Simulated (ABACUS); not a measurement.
## Band-structure run, with input and output: Re

Re (P6₃/mmc, 2 atoms in the cell), computed with Kohn-Sham DFT of a periodic cell, B86bPBE, GBRV ultrasoft 1.5 PBE, no spin polarisation (ABACUS 3.10.1).

The structure derives from an entry of the Crystallography Open Database. It belongs to a series of runs on one base structure; here: bands on the converged density.

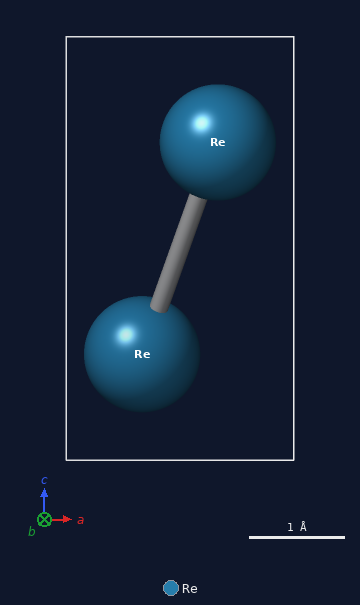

Figure 1. The structure as given in the input (ball-and-stick view of the cell of the calculation, along the b axis). Near neighbours in the crystal (not all of them lie inside the picture): Re has 12 Re at 2.74 to 2.76 Å.

**Input**
```
INPUT_PARAMETERS
suffix              Re
calculation         nscf
basis_type          pw
pseudo_dir          ./
symmetry            -1
dft_functional      GGA_X_B86_MGC+GGA_C_PBE
ecutwfc             40.0
pseudo_rcut         10
nspin               1
nbands              25
ks_solver           dav
smearing_method     fd
smearing_sigma      0.00367493
scf_thr             1e-08
scf_nmax            100
mixing_type         broyden
mixing_beta         0.7
ecutrho             320.0
init_chg            file
pw_diag_thr         1e-07
out_band            1
kpar                4
```

**File STRU**
```
ATOMIC_SPECIES
Re 186.2070 re_pbe_v1.2.uspp.F.UPF

LATTICE_CONSTANT
1.8897261246

LATTICE_VECTORS
2.7608000000 0.0000000000 0.0000000000
-1.3804000000 2.3909229348 0.0000000000
0.0000000000 0.0000000000 4.4582000000

ATOMIC_POSITIONS
Direct

Re
0.0
2
0.6666666667 0.3333333333 0.7500000000 1 1 1
0.3333333333 0.6666666667 0.2500000000 1 1 1
```

**File KPT**
```
K_POINTS
12
Line
0.00000000 0.00000000 0.00000000 10 // G
0.50000000 0.00000000 0.00000000 10 // M
0.33333333 0.33333333 0.00000000 10 // K
0.00000000 0.00000000 0.00000000 10 // G
0.00000000 0.00000000 0.50000000 10 // A
0.50000000 0.00000000 0.50000000 10 // L
0.33333333 0.33333333 0.50000000 10 // H
0.00000000 0.00000000 0.50000000 1 // A
0.50000000 0.00000000 0.50000000 10 // L
0.50000000 0.00000000 0.00000000 1 // M
0.33333333 0.33333333 0.00000000 10 // K
0.33333333 0.33333333 0.50000000 1 // H
```

Hardware: 4 threads of AMD EPYC (Zen 4), 16 GiB of memory available, shared host.

Command:
```bash
OMP_NUM_THREADS=1 mpirun -np 4 abacus > log
```

**What the program printed**
```
ABACUS v3.10.1

               Atomic-orbital Based Ab-initio Computation at UStc

 ------------------------------------------------------------------------------------

 READING GENERAL INFORMATION
                           global_out_dir = OUT.Re/
                           global_in_card = INPUT
                               pseudo_dir = ./
                              orbital_dir =
                                    DSIZE = 4
                                    GSIZE = 1

 READING UNITCELL INFORMATION
                                    ntype = 1
                  lattice constant (Bohr) = 1.88973
              lattice constant (Angstrom) = 1

 READING ATOM TYPE 1
                               atom label = Re
                      L=0, number of zeta = 1
                      L=1, number of zeta = 1
                      L=2, number of zeta = 1
             number of atom for this type = 2

                        TOTAL ATOM NUMBER = 2
DIRECT COORDINATES
    atom                   x                   y                   z     mag                  vx                  vy                  vz
taud_Re1            0.6666666667        0.3333333333        0.7500000000  0.0000        0.0000000000        0.0000000000        0.0000000000
taud_Re2            0.3333333333        0.6666666667        0.2500000000  0.0000        0.0000000000        0.0000000000        0.0000000000

                          Volume (Bohr^3) = 198.59
                             Volume (A^3) = 29.4279

 Lattice vectors: (Cartesian coordinate: in unit of a_0)
              +2.7608                  +0                  +0
              -1.3804            +2.39092                  +0
                   +0                  +0             +4.4582
 Reciprocal vectors: (Cartesian coordinate: in unit of 2 pi/a_0)
            +0.362214           +0.209124                  -0
                   -0           +0.418249                  -0
                   +0                  -0           +0.224306
 The esolver type has been set to : ksdft_pw

                PAO radial cut off (Bohr) = 10

 Read in pseudopotential file is re_pbe_v1.2.uspp.F.UPF
                     pseudopotential type = US
          exchange-correlation functional = PBE
                 nonlocal core correction = 1
                        valence electrons = 15
                                     lmax = 3
                           number of zeta = 5
                     number of projectors = 8
                           L of projector = 0
                           L of projector = 0
                           L of projector = 1
                           L of projector = 1
                           L of projector = 2
                           L of projector = 2
                           L of projector = 3
                           L of projector = 3
 XC functional updated to : GGA_X_B86_MGC+GGA_C_PBE
          exchange-correlation functional = GGA_X_B86_MGC+GGA_C_PBE
     initial pseudo atomic orbital number = 26

 SETUP THE ELECTRONS NUMBER
            electron number of element Re = 15
      total electron number of element Re = 30
            AUTOSET number of electrons:  = 30
                           occupied bands = 15
                                   NBANDS = 25
                                   NLOCAL = 18

%%%%%%%%%%%%%%%%%%%%%%%%%%%%%%%%%%%%%%%%%%%%%%%%%%%%%%%%%%%%%%%%%%%%%%%%%%%%%%%%%%%%%%%%%%%%%%%%%%%%%%%%%%
 Warning: the number of valence electrons in pseudopotential > 7 for Re: [Xe] 4f14 5d5 6s2
 Pseudopotentials with additional electrons can yield (more) accurate outcomes, but may be less efficient.
 If you're confident that your chosen pseudopotential is appropriate, you can safely ignore this warning.
%%%%%%%%%%%%%%%%%%%%%%%%%%%%%%%%%%%%%%%%%%%%%%%%%%%%%%%%%%%%%%%%%%%%%%%%%%%%%%%%%%%%%%%%%%%%%%%%%%%%%%%%%%

 SETUP THE PLANE WAVE BASIS
 energy cutoff for charge/potential (unit:Ry) = 160
            fft grid for charge/potential = [ 24, 24, 36 ]
                        fft grid division = [ 1, 1, 1 ]
        big fft grid for charge/potential = [ 30, 30, 48 ]
                                     nbxx = 43200
                                     nrxx = 20736

 SETUP PLANE WAVES FOR CHARGE/POTENTIAL
                    number of plane waves = 6765
                         number of sticks = 301

 PARALLEL PW FOR CHARGE/POTENTIAL
     PROC   COLUMNS(POT)             PW
        1            301           6765
 --------------- sum -------------------
        1            301           6765
                            number of |g| = 390
                                  max |g| = 14.4545
                                  min |g| = 0

 energy cutoff for dense charge/potential (unit:Ry) = 320
      fft grid for dense charge/potential = [ 30, 30, 48 ]
                                     nrxx = 43200

 SETUP PLANE WAVES FOR dense CHARGE/POTENTIAL
                    number of plane waves = 19193
                         number of sticks = 595

 PARALLEL PW FOR dense CHARGE/POTENTIAL
     PROC   COLUMNS(POT)             PW
        1            595          19193
 --------------- sum -------------------
        1            595          19193
                            number of |g| = 973
                                  max |g| = 28.9366
                                  min |g| = 0

----------- Double Check Mixing Parameters Begin ------------
mixing_type: broyden
mixing_beta: 0.7
mixing_gg0: 1
mixing_gg0_min: 0.1
mixing_ndim: 8
----------- Double Check Mixing Parameters End ------------

 SETUP K-POINTS
                                    nspin = 1
                                   nkstot = 93
K-POINTS DIRECT COORDINATES
 KPOINTS    DIRECT_X    DIRECT_Y    DIRECT_Z  WEIGHT
       1  0.00000000  0.00000000  0.00000000  1.0000
       2  0.05000000  0.00000000  0.00000000  1.0000
       3  0.10000000  0.00000000  0.00000000  1.0000
       4  0.15000000  0.00000000  0.00000000  1.0000
       5  0.20000000  0.00000000  0.00000000  1.0000
       6  0.25000000  0.00000000  0.00000000  1.0000
       7  0.30000000  0.00000000  0.00000000  1.0000
       8  0.35000000  0.00000000  0.00000000  1.0000
       9  0.40000000  0.00000000  0.00000000  1.0000
      10  0.45000000  0.00000000  0.00000000  1.0000
      11  0.50000000  0.00000000  0.00000000  1.0000
      12  0.48333333  0.03333333  0.00000000  1.0000
      13  0.46666667  0.06666667  0.00000000  1.0000
      14  0.45000000  0.10000000  0.00000000  1.0000
      15  0.43333333  0.13333333  0.00000000  1.0000
      16  0.41666666  0.16666666  0.00000000  1.0000
      17  0.40000000  0.20000000  0.00000000  1.0000
      18  0.38333333  0.23333333  0.00000000  1.0000
      19  0.36666666  0.26666666  0.00000000  1.0000
      20  0.35000000  0.30000000  0.00000000  1.0000
      21  0.33333333  0.33333333  0.00000000  1.0000
      22  0.30000000  0.30000000  0.00000000  1.0000
      23  0.26666666  0.26666666  0.00000000  1.0000
      24  0.23333333  0.23333333  0.00000000  1.0000
      25  0.20000000  0.20000000  0.00000000  1.0000
      26  0.16666666  0.16666666  0.00000000  1.0000
      27  0.13333333  0.13333333  0.00000000  1.0000
      28  0.10000000  0.10000000  0.00000000  1.0000
      29  0.06666667  0.06666667  0.00000000  1.0000
      30  0.03333333  0.03333333  0.00000000  1.0000
[... 63 further k points ...]

           k-point number in this process = 24
       minimum distributed K point number = 23

[... K-POINTS CARTESIAN COORDINATES: 24 rows ...]

[... K-POINTS DIRECT COORDINATES: 24 rows ...]

 SETUP PLANE WAVES FOR WAVE FUNCTIONS
     energy cutoff for wavefunc (unit:Ry) = 40
              fft grid for wave functions = [ 24, 24, 36 ]
                    number of plane waves = 1213
                         number of sticks = 91

 PARALLEL PW FOR WAVE FUNCTIONS
     PROC   COLUMNS(POT)             PW
        1             91           1213
 --------------- sum -------------------
        1             91           1213

 SETUP NONLOCAL PSEUDOPOTENTIALS IN PLANE WAVE BASIS
 Re non-local projectors:
 projector 1 L=0
 projector 2 L=0
 projector 3 L=1
 projector 4 L=1
 projector 5 L=2
 projector 6 L=2
 projector 7 L=3
 projector 8 L=3
      TOTAL NUMBER OF NONLOCAL PROJECTORS = 64

 Init Non-Local PseudoPotential table :
 Init Non-Local-Pseudopotential done.

                                     npwx = 866

 Make real space PAO into reciprocal space.
       max mesh points in Pseudopotential = 819
     dq(describe PAO in reciprocal space) = 0.01
                                    max q = 763

 number of pseudo atomic orbitals for Re is 5
WARNING: norm of atomic wavefunction # 4 of atomic type Re is 0.99999, renormalized
WARNING: norm of atomic wavefunction # 5 of atomic type Re is 0.998782, renormalized

 -------------------------------------------
 NONSELF-CONSISTENT
 -------------------------------------------
                                 init_chg = file
 try to read charge from file
 Read in the charge density: OUT.Re//Re-CHARGE-DENSITY.restart

 PW ALGORITHM --------------- ION=   1  ELEC=   1--------------------------------
 k(1/93) Iter steps (avg)=8 threshold=1e-07
 k(2/93) Iter steps (avg)=14 threshold=1e-07
 k(3/93) Iter steps (avg)=12 threshold=1e-07
 k(4/93) Iter steps (avg)=14 threshold=1e-07
 k(5/93) Iter steps (avg)=14 threshold=1e-07
 k(6/93) Iter steps (avg)=15 threshold=1e-07
 k(7/93) Iter steps (avg)=11 threshold=1e-07
 k(8/93) Iter steps (avg)=9 threshold=1e-07
 k(9/93) Iter steps (avg)=9 threshold=1e-07
 k(10/93) Iter steps (avg)=9 threshold=1e-07
 k(11/93) Iter steps (avg)=9 threshold=1e-07
 k(12/93) Iter steps (avg)=9 threshold=1e-07
 k(13/93) Iter steps (avg)=9 threshold=1e-07
 k(14/93) Iter steps (avg)=9 threshold=1e-07
 k(15/93) Iter steps (avg)=11 threshold=1e-07
 k(16/93) Iter steps (avg)=11 threshold=1e-07
 k(17/93) Iter steps (avg)=11 threshold=1e-07
 k(18/93) Iter steps (avg)=10 threshold=1e-07
 k(19/93) Iter steps (avg)=9 threshold=1e-07
 k(20/93) Iter steps (avg)=9 threshold=1e-07
 k(21/93) Iter steps (avg)=9 threshold=1e-07
 k(22/93) Iter steps (avg)=11 threshold=1e-07
 k(23/93) Iter steps (avg)=9 threshold=1e-07
 k(24/93) Iter steps (avg)=9 threshold=1e-07
[... levels at 24 k points of this process ...]

 Density error is 0.00000000000
                          Error Threshold = 1.00000000000e-07
----------------------------------------------------------
     Energy           Rydberg                 eV
----------------------------------------------------------
 E_KohnSham     -381.5785345552      -5191.6423044400
 E_KS(sigma->0) -381.5776959706      -5191.6308949124
 E_Harris       -381.5785345552      -5191.6423044400
 E_band         -9.6918978515        -131.8650352147
 E_one_elec     -32.2569463807       -438.8782708583
 E_Hartree      36.8462247784        501.3186067753
 E_xc           -105.5045652406      -1435.4632522850
 E_Ewald        -280.6615705432      -3818.5965690169
 E_entropy(-TS) -0.0016771690        -0.0228190552
 E_descf        0.0000000000         0.0000000000
 E_exx          0.0000000000         0.0000000000
 E_Fermi        1.7943170336         24.4129356750
----------------------------------------------------------

 charge density convergence is achieved
 final etot is -5191.6423044 eV
 EFERMI = 24.412935675 eV

 STATE ENERGY(eV) AND OCCUPATIONS    NSPIN == 1
 1/24 kpoint (Cartesian) = 0.0000 0.0000 0.0000 (845 pws)
       1       -55.5056      0.0215054
       2       -55.3830      0.0215054
       3       -17.9645      0.0215054
       4       -16.9100      0.0215054
       5       -16.9100      0.0215054
       6       -16.7349      0.0215054
       7       -16.7349      0.0215054
       8       -16.7161      0.0215054
       9        14.5325      0.0215054
      10        17.7678      0.0215054
      11        22.8122      0.0215054
      12        22.8128      0.0215054
      13        22.8128      0.0215054
      14        23.6491      0.0215054
      15        23.6491      0.0215054
      16        24.5759    0.000795514
      17        24.5759    0.000795501
      18        25.0125    1.33394e-07
      19        27.7520    2.13850e-31
      20        27.7520    2.13850e-31
      21        34.3405    1.26730e-88
      22        37.8345        0.00000
      23        41.3946        0.00000
      24        46.2807        0.00000
      25        46.2807        0.00000

 2/24 kpoint (Cartesian) = 0.018111 0.010456 0.0000 (841 pws)
       1       -55.5032      0.0215054
       2       -55.3819      0.0215054
       3       -17.9548      0.0215054
       4       -16.9325      0.0215054
       5       -16.9173      0.0215054
       6       -16.7585      0.0215054
       7       -16.7382      0.0215054
       8       -16.7201      0.0215054
       9        14.6366      0.0215054
      10        17.8655      0.0215054
      11        22.4831      0.0215054
      12        22.9062      0.0215054
      13        23.1057      0.0215054
      14        23.5724      0.0215054
      15        23.7375      0.0215053
      16        24.3806      0.0141150
      17        24.4946     0.00351447
      18        24.7229    4.36176e-05
      19        27.8088    6.85767e-32
      20        28.2428    1.16567e-35
      21        34.3419    1.23092e-88
      22        38.0682        0.00000
      23        39.9655        0.00000
      24        41.5668        0.00000
      25        45.0959        0.00000

 3/24 kpoint (Cartesian) = 0.036221 0.020912 0.0000 (835 pws)
       1       -55.4960      0.0215054
       2       -55.3787      0.0215054
       3       -17.9265      0.0215054
       4       -16.9980      0.0215054
       5       -16.9381      0.0215054
       6       -16.8262      0.0215054
       7       -16.7480      0.0215054
       8       -16.7321      0.0215054
       9        14.9415      0.0215054
      10        18.1440      0.0215054
      11        22.1012      0.0215054
      12        23.1839      0.0215054
      13        23.2953      0.0215054
      14        23.4828      0.0215054
      15        23.6055      0.0215054
      16        23.9995      0.0214999
      17        24.2764      0.0201905
      18        24.4878     0.00393342
      19        27.9549    3.69498e-33
      20        29.2788    1.16989e-44
      21        34.3206    1.88493e-88
      22        38.7291        0.00000
      23        40.3714        0.00000
      24        42.0853        0.00000
      25        43.7364        0.00000

 4/24 kpoint (Cartesian) = 0.054332 0.031369 0.0000 (853 pws)
       1       -55.4846      0.0215054
       2       -55.3738      0.0215054
       3       -17.8809      0.0215054
       4       -17.0998      0.0215054
       5       -16.9702      0.0215054
       6       -16.9301      0.0215054
       7       -16.7642      0.0215054
       8       -16.7524      0.0215054
       9        15.4237      0.0215054
      10        18.5503      0.0215054
      11        21.7091      0.0215054
      12        22.6932      0.0215054
      13        23.0321      0.0215054
      14        23.6374      0.0215054
      15        23.8419      0.0215051
      16        23.9756      0.0215020
      17        24.2598      0.0205447
      18        24.4256     0.00939431
      19        28.1405    9.01729e-35
      20        30.4844    3.94820e-55
      21        34.2280    1.20237e-87
      22        39.6693        0.00000
      23        40.8149        0.00000
      24        42.7400        0.00000
      25        42.9132        0.00000

 5/24 kpoint (Cartesian) = 0.072443 0.041825 0.0000 (849 pws)
       1       -55.4700      0.0215054
       2       -55.3678      0.0215054
       3       -17.8203      0.0215054
       4       -17.2275      0.0215054
       5       -17.0577      0.0215054
       6       -17.0092      0.0215054
       7       -16.7849      0.0215054
       8       -16.7809      0.0215054
       9        16.0417      0.0215054
      10        18.9622      0.0215054
      11        21.4179      0.0215054
      12        21.8230      0.0215054
      13        22.7505      0.0215054
      14        23.6441      0.0215054
      15        24.0037      0.0214994
      16        24.2533      0.0206572
      17        24.3426      0.0172725
      18        24.9998    1.71720e-07
      19        28.3237    2.31457e-36
      20        31.7383    5.06772e-66
      21        34.0436    4.80728e-86
      22        40.2821        0.00000
      23        40.5799        0.00000
      24        42.7568        0.00000
      25        42.8241        0.00000

 6/24 kpoint (Cartesian) = 0.090553 0.052281 0.0000 (839 pws)
       1       -55.4532      0.0215054
       2       -55.3618      0.0215054
       3       -17.7477      0.0215054
       4       -17.3682      0.0215054
       5       -17.1953      0.0215054
       6       -17.0515      0.0215054
       7       -16.8175      0.0215054
       8       -16.8087      0.0215054
       9        16.7308      0.0215054
      10        19.1726      0.0215054
      11        21.0442      0.0215054
      12        21.3778      0.0215054
      13        22.6017      0.0215054
      14        23.3196      0.0215054
      15        23.7433      0.0215053
      16        24.9865    2.24210e-07
      17        25.0083    1.44984e-07
      18        25.6956    1.55479e-13
      19        28.4800    1.01450e-37
      20        32.9801    8.29203e-77
      21        33.7969    6.67422e-84
      22        39.3922        0.00000
      23        39.8132        0.00000
      24        41.5208        0.00000
      25        43.4887        0.00000

[... levels at 18 further k points ...]

 --------------------------------------------
 !FINAL_ETOT_IS -5191.642304440025 eV
 --------------------------------------------

 Output bands in file: OUT.Re/BANDS_1.dat
```

**Standard output**
```
ABACUS v3.10.1

               Atomic-orbital Based Ab-initio Computation at UStc

 dft_functional readin is: GGA_X_B86_MGC+GGA_C_PBE
 dft_functional in pseudopot file is: PBE
 Please make sure this is what you need

%%%%%%%%%%%%%%%%%%%%%%%%%%%%%%%%%%%%%%%%%%%%%%%%%%%%%%%%%%%%%%%%%%%%%%%%%%%%%%%%%%%%%%%%%%%%%%%%%%%%%%%%%
 Warning: the number of valence electrons in pseudopotential > 7 for Re: [Xe] 4f14 5d5 6s2
 Pseudopotentials with additional electrons can yield (more) accurate outcomes, but may be less efficient.
 If you're confident that your chosen pseudopotential is appropriate, you can safely ignore this warning.
%%%%%%%%%%%%%%%%%%%%%%%%%%%%%%%%%%%%%%%%%%%%%%%%%%%%%%%%%%%%%%%%%%%%%%%%%%%%%%%%%%%%%%%%%%%%%%%%%%%%%%%%%

 UNIFORM GRID DIM        : 24 * 24 * 36
 UNIFORM GRID DIM(BIG)   : 30 * 30 * 48
 UNIFORM GRID DIM(DENSE) : 30 * 30 * 48
func,idGGA_X_B86_MGC 105
func,idGGA_C_PBE 130
 ---------------------------------------------------------
 ---------------------------------------------------------
 SPIN    KPOINTS         PROCESSORS  THREADS
 1       93              4           4
 ---------------------------------------------------------
 Use plane wave basis
 ---------------------------------------------------------
 ELEMENT NATOM       XC
 Re      2
 ---------------------------------------------------------
 Initial plane wave basis and FFT box
 ---------------------------------------------------------
 -------------------------------------------
 NONSELF-CONSISTENT :
 -------------------------------------------
 START CHARGE      : file
 ITER       ETOT/eV          EDIFF/eV         DRHO     TIME/s
 DA1     -5.19164230e+03   0.00000000e+00   0.0000e+00   1.77
```

**Key numbers**

| quantity | value |
| --- | --- |
| outcome | converged |
| space group (tolerance 0.01 Å) | P6₃/mmc (194) |
| electrons treated | 30 |
| Fermi energy of the self-consistent step | 24.337 eV |
| wall time | 4.7 s (CPU time 17 s) |
| peak memory | 0.96 GiB |

Spin–orbit coupling is left out, which matters for Re.
